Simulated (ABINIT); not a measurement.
# A GW chain in ABINIT: TiO2 (Anatase)

Aim: the G0W0 gap of TiO2 (Anatase) on LDA, step by step.

Method: LDA and many-body steps on it, plane waves, in ABINIT 10.8.3.

**The experiments to reproduce.**

- Gap 3.2 eV: optical gap from absorption spectra; UV-visible absorption with integrating sphere; powder (commercial anatase pigment powder, mean diameter about 270 nm, uncoated and alumina-coated) (“Suppressing the Photocatalytic Activity of TiO2 Nanoparticles by Extremely Thin Al2O3 Films Grown by Gas-Phase Deposition at Ambient Conditions”, 2018, pmc:5853694).

- Gap 3.17 eV: gap from valence band edge and flat band potential; valence-band XPS and Mott-Schottky plots; film (“Enhancement of Titania Photoanode Performance by Sandwiching Copper between Two Titania Layers”, 2020, pmc:7579609).

- Gap 3.18 ± 0.03 eV: direct optical gap from Kubelka-Munk plot; UV-Vis diffuse reflectance; 300 K; powder (“Effect of Ethylene Glycol: Citric Acid Molar Ratio and pH on the Morphology, Vibrational, Optical and Electronic Properties of TiO2 and CuO Powders Synthesized by Pechini Method”, 2022, pmc:9369947).

- Gap 3.98 eV: direct quasiparticle gap around Gamma; experiment quoted from earlier work; bulk crystal (anatase, value from earlier experiment) (quoted in “Giant exciton Mott density in anatase TiO2”, 2020, arxiv:2007.10051).

- Gap 3.22 eV: indirect optical gap from Tauc plot; UV-visible absorption, Tauc plot; film (“Electronic Structure Modulation from Configuring Anatase TiO2 into a Bicontinuous Mesostructure”, 2023, arxiv:2310.13306).

This is a selection; 13 further reports are not listed.

This is a report of a sequence of runs, with most program output left out.

## (1) The starting structure

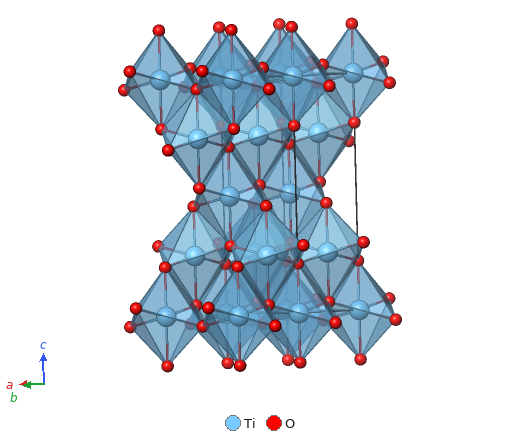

The cell as given, from a free direction (titanium blue, oxygen red). 1×2×1 cells are drawn. This picture shows the conventional cell, with its axes. Some periodic images of atoms are drawn too.

Structure file:

```cif
data_structure
_symmetry_space_group_name_H-M 'I4_1/amd:1'
_symmetry_Int_Tables_number 141
_cell_length_a 3.7842
_cell_length_b 3.7842
_cell_length_c 9.5146
_cell_angle_alpha 90.000
_cell_angle_beta 90.000
_cell_angle_gamma 90.000
_cell_volume 136.25
loop_
_atom_site_label
_atom_site_type_symbol
_atom_site_symmetry_multiplicity
_atom_site_Wyckoff_symbol
_atom_site_fract_x
_atom_site_fract_y
_atom_site_fract_z
_atom_site_occupancy
Ti1 Ti 4 a 0.00000 0.00000 0.00000 1
O1 O 8 e 0.00000 0.00000 0.20810 1
```

The cell and positions come from the Crystallography Open Database and are kept as given unless a step says otherwise.

## (2) Ground state

This step: ABINIT 10.8.3; DFT, LDA, plane waves, norm-conserving pseudopotentials.

The ground-state density comes first.

Contents of run.abi:

```
acell 3*1.0 Angstrom
rprim 
  -1.892100000000 1.892100000000 4.757300000000
  1.892100000000 -1.892100000000 4.757300000000
  1.892100000000 1.892100000000 -4.757300000000
ntypat 2
znucl 22 8
natom 6
typat 1 1 2 2 2 2
xred 
  0.000000000000 0.000000000000 0.000000000000
  0.750000000000 0.250000000000 0.500000000000
  0.208100000000 0.208100000000 0.000000000000
  0.958100000000 0.458100000000 0.500000000000
  0.541900000000 0.041900000000 0.500000000000
  0.791900000000 0.791900000000 0.000000000000
pp_dirpath "pseudos"
pseudos "Ti.upf, O.upf"
ecut 38
ngkpt 8 8 8
nshiftk 1
shiftk 0 0 0
kptopt 1
chksymbreak 0
nband 31
occopt 1
tolvrs 1e-10
nstep 60
prtwf 0
indata_prefix "in"
outdata_prefix "out"
tmpdata_prefix "tmp"
```

Started as:

```bash
> OMP_NUM_THREADS=1 mpirun -n 4 abinit run.abi > log
```

It took 3.9 min on 4 MPI ranks of Arm Neoverse V1, shared host; peak memory 0.56 GiB; 16 min of CPU time.

This step gave:

| Quantity | Value |
| --- | --- |
| total energy | -5036.8019 eV |
| gap | 2.084 eV |
| k of the valence top | -0.375, 0.375, 0 |
| k of the conduction bottom | 0, 0, 0 |
| least direct gap | 2.398 eV |
| pressure | -7.481 GPa |

The gap is indirect, with the least direct gap 0.31 eV higher.

The cutoff was set for levels, not for stress, so the pressure can be off by some GPa.

## (3) Bands along the symmetry lines

Levels along a band path, at the cheap level, show where the edges lie and whether the meshes to come will hold them.

Contents of run.abi:

```
acell 3*1.0 Angstrom
rprim 
  -1.892100000000 1.892100000000 4.757300000000
  1.892100000000 -1.892100000000 4.757300000000
  1.892100000000 1.892100000000 -4.757300000000
ntypat 2
znucl 22 8
natom 6
typat 1 1 2 2 2 2
xred 
  0.000000000000 0.000000000000 0.000000000000
  0.750000000000 0.250000000000 0.500000000000
  0.208100000000 0.208100000000 0.000000000000
  0.958100000000 0.458100000000 0.500000000000
  0.541900000000 0.041900000000 0.500000000000
  0.791900000000 0.791900000000 0.000000000000
pp_dirpath "pseudos"
pseudos "Ti.upf, O.upf"
ecut 38
iscf -2
irdden 1
kptopt 0
nkpt 76
kpt 
  0.00000000 0.00000000 0.00000000
  0.00000000 0.00000000 0.06250000
  0.00000000 0.00000000 0.12500000
  0.00000000 0.00000000 0.18750000
  0.00000000 0.00000000 0.25000000
  0.00000000 0.00000000 0.31250000
  0.00000000 0.00000000 0.37500000
  0.00000000 0.00000000 0.43750000
  0.00000000 0.00000000 0.50000000
  0.03125000 0.03125000 0.46875000
  0.06250000 0.06250000 0.43750000
  0.09375000 0.09375000 0.40625000
  0.12500000 0.12500000 0.37500000
  0.15625000 0.15625000 0.34375000
  0.18750000 0.18750000 0.31250000
  0.21875000 0.21875000 0.28125000
  0.25000000 0.25000000 0.25000000
  0.21875000 0.28125000 0.21875000
  0.18750000 0.31250000 0.18750000
  0.15625000 0.34375000 0.15625000
  0.12500000 0.37500000 0.12500000
  0.09375000 0.40625000 0.09375000
  0.06250000 0.43750000 0.06250000
  0.03125000 0.46875000 0.03125000
  0.00000000 0.50000000 0.00000000
  0.00000000 0.43750000 0.00000000
  0.00000000 0.37500000 0.00000000
  0.00000000 0.31250000 0.00000000
  0.00000000 0.25000000 0.00000000
  0.00000000 0.18750000 0.00000000
  0.00000000 0.12500000 0.00000000
  0.00000000 0.06250000 0.00000000
  0.00000000 0.00000000 0.00000000
  0.06250000 0.06250000 -0.06250000
  0.12500000 0.12500000 -0.12500000
  0.18750000 0.18750000 -0.18750000
  0.25000000 0.25000000 -0.25000000
  0.31250000 0.31250000 -0.31250000
  0.37500000 0.37500000 -0.37500000
  0.43750000 0.43750000 -0.43750000
  0.50000000 0.50000000 -0.50000000
  0.47369330 0.52630670 -0.47369330
  0.44738660 0.55261340 -0.44738660
  0.42107990 0.57892010 -0.42107990
  0.39477321 0.60522679 -0.39477321
  0.36846651 0.63153349 -0.36846651
  0.34215981 0.65784019 -0.34215981
  0.31585311 0.68414689 -0.31585311
  0.28954641 0.71045359 -0.28954641
  -0.28954641 0.28954641 0.28954641
  -0.25335311 0.25335311 0.25335311
  -0.21715981 0.21715981 0.21715981
  -0.18096651 0.18096651 0.18096651
  -0.14477320 0.14477320 0.14477320
  -0.10857990 0.10857990 0.10857990
  -0.07238660 0.07238660 0.07238660
  -0.03619330 0.03619330 0.03619330
  0.00000000 0.00000000 0.00000000
  0.00000000 0.00000000 0.50000000
  -0.00988660 0.00988660 0.50000000
  -0.01977321 0.01977321 0.50000000
  -0.02965981 0.02965981 0.50000000
  -0.03954642 0.03954642 0.50000000
  -0.04943302 0.04943302 0.50000000
  -0.05931962 0.05931962 0.50000000
  -0.06920623 0.06920623 0.50000000
  -0.07909283 0.07909283 0.50000000
  0.50000000 0.50000000 -0.07909283
  0.50000000 0.50000000 -0.13170623
  0.50000000 0.50000000 -0.18431962
  0.50000000 0.50000000 -0.23693302
  0.50000000 0.50000000 -0.28954642
  0.50000000 0.50000000 -0.34215981
  0.50000000 0.50000000 -0.39477321
  0.50000000 0.50000000 -0.44738660
  0.50000000 0.50000000 -0.50000000
istwfk *1
nband 36
nbdbuf 7
tolwfr 1e-07
nstep 50
prtwf 0
prtvol 0
indata_prefix "in"
outdata_prefix "out"
tmpdata_prefix "tmp"
```

Run time: 99 s. Hardware: 4 MPI ranks; peak memory 0.53 GiB; 6.6 min of CPU time.

This step gave:

- gap: 2.038 eV
- k of the valence top: 0, 0, 0.4375
- k of the conduction bottom: 0, 0, 0
- least direct gap: 2.398 eV

The gap is 2.038 eV, −0.046 eV from the run before at this level.

Electronic bands along the path, in eV, zero at the top of the highest filled band:

```tsv
point	band 21	band 22	band 23	band 24	band 25	band 26	band 27	band 28
Γ	-0.79	-0.78	-0.49	-0.49	2.04	2.81	3.95	3.95
X	-2.12	-2.12	-0.05	-0.05	3.32	3.32	3.81	3.81
P	-1.63	-1.63	-0.26	-0.26	3.56	3.56	3.59	3.59
N	-2.01	-0.98	-0.87	-0.65	3.20	3.51	3.55	3.65
Γ	-0.79	-0.78	-0.49	-0.49	2.04	2.81	3.95	3.95
M	-1.29	-1.29	-0.14	-0.14	2.41	2.41	3.75	3.75
S	-1.22	-0.95	-0.93	-0.85	3.16	3.45	3.55	3.62
jump to S0	-1.22	-0.95	-0.93	-0.85	3.16	3.45	3.55	3.62
Γ	-0.79	-0.78	-0.49	-0.49	2.04	2.81	3.95	3.95
jump to X	-2.12	-2.12	-0.05	-0.05	3.32	3.32	3.81	3.81
R	-1.95	-1.95	-0.09	-0.09	3.29	3.29	3.75	3.75
jump to G	-1.95	-1.95	-0.09	-0.09	3.29	3.29	3.75	3.75
M	-1.29	-1.29	-0.14	-0.14	2.41	2.41	3.75	3.75
```

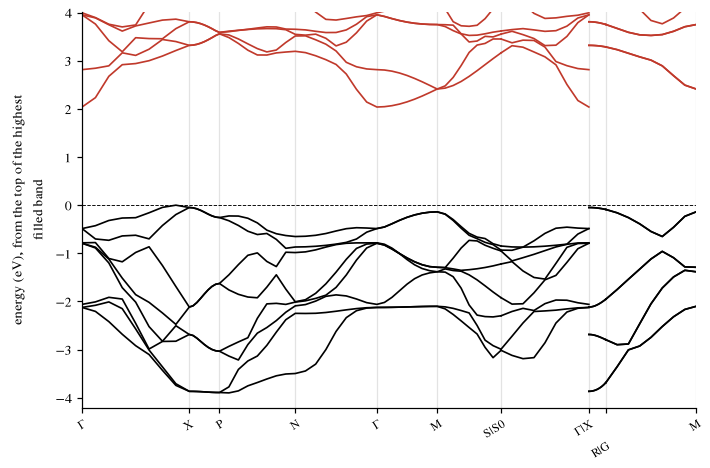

Electronic bands along the path; lines of filled and empty bands in two colours.

## (4) Empty states on the mesh, 4×4×4 mesh, 127 bands

The sums over transitions need many empty states on a uniform mesh; this step solves for them.

Contents of run.abi:

```
acell 3*1.0 Angstrom
rprim 
  -1.892100000000 1.892100000000 4.757300000000
  1.892100000000 -1.892100000000 4.757300000000
  1.892100000000 1.892100000000 -4.757300000000
ntypat 2
znucl 22 8
natom 6
typat 1 1 2 2 2 2
xred 
  0.000000000000 0.000000000000 0.000000000000
  0.750000000000 0.250000000000 0.500000000000
  0.208100000000 0.208100000000 0.000000000000
  0.958100000000 0.458100000000 0.500000000000
  0.541900000000 0.041900000000 0.500000000000
  0.791900000000 0.791900000000 0.000000000000
pp_dirpath "pseudos"
pseudos "Ti.upf, O.upf"
ecut 38
ngkpt 4 4 4
nshiftk 1
shiftk 0 0 0
kptopt 1
chksymbreak 0
iscf -2
irdden 1
istwfk *1
nband 127
nbdbuf 10
tolwfr 1e-09
nstep 60
prtvol 0
indata_prefix "in"
outdata_prefix "out"
tmpdata_prefix "tmp"
```

Wall time 1.8 min (4 MPI ranks); peak memory 0.47 GiB; 7.3 min of CPU time.

Numbers from this step:

```yaml
gap: 2.087 eV
k_of_the_valence_top: 0.5, 0.5, 0
k_of_the_conduction_bottom: 0, 0, 0
least_direct_gap: 2.398 eV
k_points_computed: 13
lowest_point_of_the_top_converged_band_above_the_valence_top: 61.1704 eV
```

On this mesh the gap is 2.087 eV.

## (5) Screening, 4×4×4 mesh, 117 bands, screening to 106.1 eV

The RPA dielectric matrix is built and inverted for each q.

This step: RPA screening on LDA, plane waves, norm-conserving pseudopotentials.

Changes to run.abi since step 4:

```diff
@@ -24,10 +24,11 @@
 chksymbreak 0
-iscf -2
-irdden 1
 istwfk *1
-nband 127
-nbdbuf 10
-tolwfr 1e-09
-nstep 60
-prtvol 0
+occopt 1
+irdwfk 1
+optdriver 3
+nband 117
+ecuteps 3.9
+inclvkb 2
+awtr 1
+symchi 1
 indata_prefix "in"
```

Elapsed: 27 min, on 4 MPI ranks; peak memory 15 GiB; 1.8 h of CPU time.

Numbers from this step:

```
ε∞ with local fields, on this mesh, along the program's q direction : 7.007
the same without local fields                                       : 7.297
plasma frequency                                                    : 31.17 eV
plane waves in the screening matrix                                 : 171
```

Local fields lower ε∞ by 4 %.

## (6) Self-energy, 4×4×4 mesh, 117 bands, screening to 106.1 eV

The self-energy is evaluated for the states that the input lists, and the levels follow from it, in one-shot runs by the linearised quasiparticle equation.

This step: G0W0 on LDA, plane waves, norm-conserving pseudopotentials.

Changes to run.abi since step 5:

```diff
@@ -27,8 +27,23 @@
 irdwfk 1
-optdriver 3
+optdriver 4
 nband 117
+gwcalctyp 0
+ecutsigx 38
+symsigma 1
+nkptgw 5
+kptgw 
+  0.5000000000 0.5000000000 0.0000000000
+  0.0000000000 0.0000000000 0.0000000000
+  -0.2500000000 -0.2500000000 0.2500000000
+  0.5000000000 0.0000000000 0.0000000000
+  0.5000000000 0.5000000000 0.5000000000
+bdgw 
+  23 26
+  23 26
+  23 26
+  23 26
+  23 26
 ecuteps 3.9
-inclvkb 2
-awtr 1
-symchi 1
+irdscr 1
+ppmodel 1
 indata_prefix "in"
```

Run time: 82 s. Hardware: 4 MPI ranks; peak memory 10 GiB.

Numbers from this step:

| Quantity | Value |
| --- | --- |
| G0W0 gap on the mesh | 3.740 eV |
| starting gap on the mesh | 2.087 eV |
| k of the valence top | 0.5, 0.5, 0 |
| k of the conduction bottom | 0, 0, 0 |
| Z at the valence top | 0.765 |
| Z at the conduction bottom | 0.788 |
| least direct G0W0 gap on the computed points | 4.074 eV |

The gap on the mesh goes from 2.09 eV to 3.74 eV, a correction of +1.65 eV.

Limits: finite bands, cutoff and mesh. v1 is the top filled band, c1 the lowest empty one. Levels before and after the correction, in eV, zero at the valence-band top of each column:

```tsv
	conduction bottom	valence top
Kohn-Sham	2.09	0.00
G0W0	3.74	0.00
```

```tsv
	level	energy (eV)
Kohn-Sham	(0.5 0.5 0) v2-v1	0.000
Kohn-Sham	(0.5 0.5 0) c1-c2	3.368
Kohn-Sham	Γ v2-v1	-0.437
Kohn-Sham	Γ c1	2.087
Kohn-Sham	Γ c2	2.863
G0W0	(0.5 0.5 0) v2-v1	0.000
G0W0	(0.5 0.5 0) c1-c2	5.207
G0W0	Γ v2-v1	-0.494
G0W0	Γ c1	3.740
G0W0	Γ c2	4.657
```

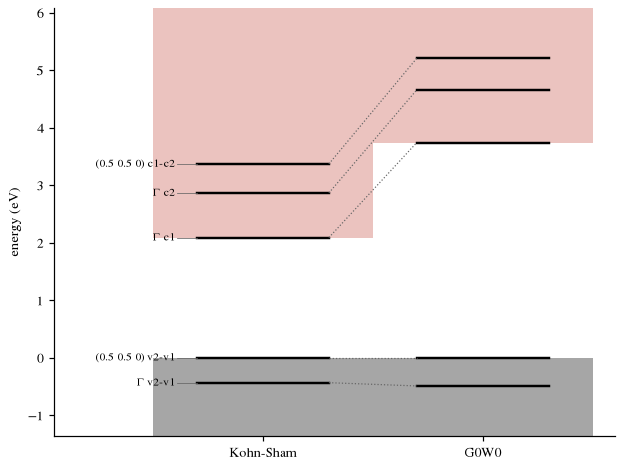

Levels before and after the correction. Shaded: valence and conduction bands.

## (7) Where the time went

Times are wall times on 4 MPI ranks of Arm Neoverse V1, shared host, good to a factor of about two.

```tsv
step	time	share	memory (GiB)
ground state	3.9 min	11 %	0.56
bands along the symmetry lines	99 s	5 %	0.53
empty states on the mesh	1.8 min	5 %	0.47
screening	27 min	76 %	15
self-energy	82 s	4 %	10.0
```

## (8) Summary of results

```json
{
 "LDA gap": "2.04 eV, indirect",
 "G0W0 gap on the mesh": "3.74 eV",
 "G0W0 gap over the zone (rigid shift)": "3.69 eV",
 "GW settings": "4×4×4 mesh, 117 bands, screening to 106.1 eV, Godby-Needs plasmon pole",
 "known limits": "not at the basis limit"
}
```

What this shows: G0W0 moves the gap on the mesh from 2.09 eV to 3.74 eV (+1.65 eV), with Z of 0.77 and 0.79 at the edges. The mesh misses the band edges by 0.05 eV in all; a rigid shift gives 3.69 eV for the zone. Local fields lower the RPA ε∞ on this mesh from 7.30 to 7.01. The dearest step here is «screening». Against experiment, by G0W0@LDA: the gap of 3.69 eV lies +0.49 eV from the measured 3.2 eV (optical, 2018); the gap of 3.69 eV lies +0.52 eV from the measured 3.17 eV (kind not stated, 2020); the direct gap of 4.07 eV lies +0.89 eV from the measured 3.18 ± 0.03 eV (direct, 300 K, 2022); the direct gap of 4.07 eV lies +0.09 eV from the measured 3.98 eV (electronic, quoted 2020); the gap of 3.69 eV lies +0.47 eV from the measured 3.22 eV (indirect, 2023). An exciton line or allowed optical edge lies below the quasiparticle gap by the binding energy; a forbidden edge can push the onset above it. The calculation has static nuclei and no excitons; a measured gap holds zero-point and thermal motion, which mostly lowers it. Bands and cutoff are finite, so the gap is not at the basis limit. The miss can reach some tenths of an eV and take either sign; the mesh is an error of its own.

[Paths, hosts, dates, memory and timing lines, banners, echoed tables and standing remarks are left out of the program output.]

[Logs are printed without paths, hosts, clocks, repeated set-up lines and the standing remarks that a program may print on its own settings, such as how far it seeks lower states.]

[Runs of the session that timed out or met a known fault of the program may be left out.]

[Hosts, paths, dates, database ids (printed as entryN), source tags and the programs' standing remarks are cut or masked in the printed files.]

[G0W0 gaps are taken among the corrected bands and points alone; a level outside them can change the order at an edge.]

[Where the unnamed code stands beside ABINIT at settings called matched, ABINIT's density can come from a denser mesh and the files from another edition; pairs whose starting gaps differed by over 0.03 eV were left out, so agreement reads better than it is.]
